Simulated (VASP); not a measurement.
# Excitons in the absorption of LiTaO₃

LiTaO₃ (space group R3c, No. 161), a = 5.154 Å and c = 13.783 Å. VASP solved the Bethe–Salpeter equation on G₀W₀ levels that start from LDA, with 5 filled and 5 empty bands. The dashed curve leaves the interaction of electron and hole out. All lines were widened by a Gaussian of 0.62 eV.

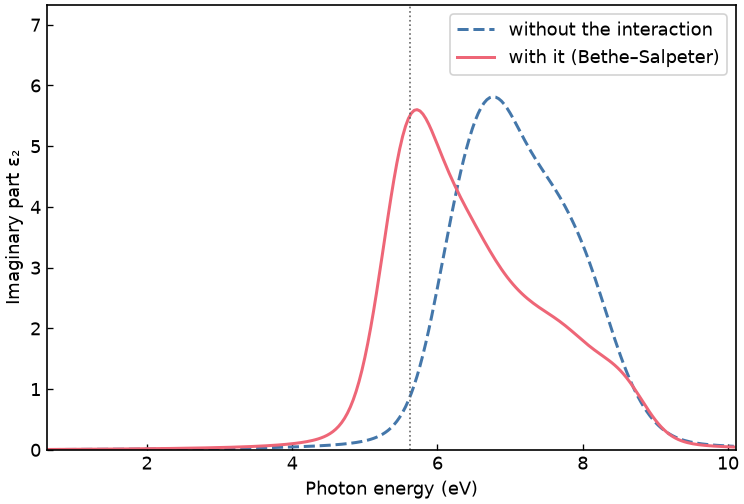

The dotted line marks the smallest vertical gap on the mesh, 5.62 eV. The run's lowest bright exciton lies at 5.27 eV, 0.35 eV below that gap: an electron and a hole bound to each other. The wide lines of the plot merge it with its neighbours. The interaction adds strength to the first part of the spectrum. The tallest peak lies at 5.7 eV with the interaction and at 6.8 eV without.

On a mesh of 6 × 6 × 6 k-points a binding energy isn't settled, but the trend is clear. Only the bands nearest the gap take part, so both curves lack strength, most of all at high energy. Spin–orbit coupling, sizeable for Ta, isn't included.

Unless a measurement is named, the values are calculated.

Wall times in the study that this comes from, which may hold more runs than are used here (VASP, LDA, LiTaO3, 10 atoms, k-mesh 6×6×6, cutoff 440 eV), all on 8 MPI ranks of AMD EPYC 7R43 (Zen 3), shared host:

| run | bands | screening cutoff | runs | wall time |
| --- | --- | --- | --- | --- |
| SCF and bands | – | – | 1 | 2.5 min |
| empty bands | – | – | 1 | 5.5 min |
| ALGO = BSE | 240 | 100 eV | 2 | 39 s to 1.8 min each |

Each time is that of one step. Some steps read the files of earlier runs, which need not all be listed here.
